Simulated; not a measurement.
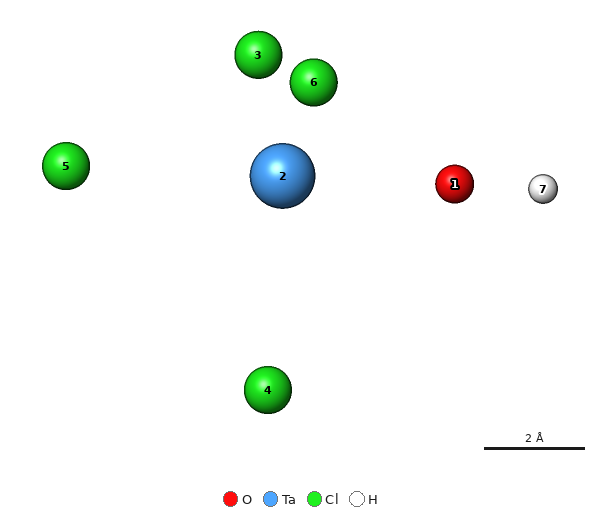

Figure 1. The input geometry (ball-and-stick view, seen at a tilt; atoms are numbered from 1 in the order of the input). Sticks are drawn by distance; a stretched bond gets none, so the picture shows separate pieces.

## Single-point calculation of TaHCl4O

- system: TaHCl4O
- method: RKS wB97/def2-mTZVP

Some settings of this run were made unusual or wrong on purpose. The geometry comes from this level: PBE0-D4/def2-TZVP. Figures and captions count atoms from 1; the log counts them from 0 in places.

The program's output:
```
Functional definition: wB97
  name "wB97"
  cite "Chai & Head-Gordon, J. Chem. Phys. 128, 084106 (2008) doi:10.1063/1.2834918"
  cite "Becke, J. Chem. Phys. 107, 8554 (1997) doi:10.1063/1.475007"
  parameter omega = 0.4/bohr
  parameter cx1 = 1.13116
  parameter cx2 = -2.74915
  parameter cx3 = 12.0900
  parameter cx4 = -5.71642
  parameter css1 = -2.55352
  parameter css2 = 11.8926
  parameter css3 = -26.9452
  parameter css4 = 17.0927
  parameter cos1 = 3.99051
  parameter cos2 = -17.0066
  parameter cos3 = 1.07292
  parameter cos4 = 8.88211
  # The coefficients of nought are those of the uniform gas.
  exchange = spin_sum(e_x_unif_sr(omega)*poly(b97_u_x, 1, cx1, cx2, cx3, cx4)) + exact_x_lr(omega)
  correlation = spin_sum(e_c_pw_same_spin*poly(b97_u_same, 1, css1, css2, css3, css4))
      + integral(e_c_pw_opposite_spin*poly(b97_u_opposite, 1, cos1, cos2, cos3, cos4))
1449 factors; their error is unknown
488 factors; integrals over basis functions are off by at most 6.5e-5 eV
mean field evaluation 1: about -53625.7533 eV, gradient 9.2e1 eV
mean field evaluation 2: about -52549.4378 eV, gradient 5.2e2 eV
mean field evaluation 4: about -53072.6681 eV, gradient 3.5e2 eV
mean field evaluation 8: about -53679.1466 eV, gradient 4.1e0 eV
mean field evaluation 16: about -53679.7897 eV, gradient 9.1e0 eV
mean field evaluation 32: about -53680.1360 eV, gradient 2.8e-4 eV
mean field evaluation 64: about -53680.1337 eV, gradient 4.3e-1 eV
mean field -53680.13596055 eV, -1972.7086108471 hartree, gradient 1.4e-7 eV, S^2 0.000000; 6 other end points of the search recorded, 0 dependent functions left out
the calculation of the forces begins
reference -53680.13594312 eV, -1972.7086102066 hartree; 45, 45 occupied and 106, 106 virtual orbitals, 1449 factors
Total energy: -53680.13594312 eV, -1972.7086102066 hartree
Atom 0 at     0.395593    -2.489853     1.460726 Å, force     0.409498    -3.185875     1.796168 eV/Å
Atom 1 at    -0.061407     0.501513    -0.317788 Å, force     0.241924     0.017954     0.083017 eV/Å
Atom 2 at     3.933213     0.198793    -1.955625 Å, force    -1.096807     0.049944     0.433185 eV/Å
Atom 3 at    -3.413475    -1.220868    -2.446733 Å, force     0.778527     0.330642     0.516664 eV/Å
Atom 4 at    -0.638116     4.257090    -2.561724 Å, force     0.129779    -0.808348     0.482180 eV/Å
Atom 5 at    -0.724043     2.661217     3.372836 Å, force     0.145447    -0.565378    -0.898239 eV/Å
Atom 6 at     0.624074    -4.036392     2.362134 Å, force    -0.608367     4.161061    -2.412975 eV/Å
Dipole moment:     0.106284    -1.247010     0.875420 e Å
```

The run was set up as follows.

Input:
```yaml
crystal:
  periodic: [false, false, false]
  atoms:
    - {symbol: O, position_ang: [0.395593, -2.489853, 1.460726]}
    - {symbol: Ta, position_ang: [-0.061407, 0.501513, -0.317788]}
    - {symbol: Cl, position_ang: [3.933213, 0.198793, -1.955625]}
    - {symbol: Cl, position_ang: [-3.413475, -1.220868, -2.446733]}
    - {symbol: Cl, position_ang: [-0.638116, 4.257090, -2.561724]}
    - {symbol: Cl, position_ang: [-0.724043, 2.661217, 3.372836]}
    - {symbol: H, position_ang: [0.624074, -4.036392, 2.362134]}
basis:
  gaussian: {orbitals: def2-mTZVP}
hamiltonian: {xc: {name: wB97}, pseudopotentials: {relativity: none}}
output: {forces: true}
```

Launched with:
```bash
dft run in.yaml --threads 4 --pin off --events-out ev --progress --plain --max-ram 11315MiB
```

Outcome:

| quantity | value |
| --- | --- |
| outcome | converged |
| total energy | −53680.1359 eV |
| SCF solution under orbital rotations | stable |
| largest force (length of the vector) | 4.848 eV/Å |
| dipole moment | 7.34 D |
| hardware | 4 threads of Arm Neoverse V2, 23 GiB of memory available, shared host |
| wall time | 80 s (CPU time 5.2 min) |
| peak memory | 0.53 GiB |

This input holds a deliberate fault: the coordinates are scaled as if typed in the wrong unit. The run converged all the same; its numbers are those of the faulty input and shouldn't be used.
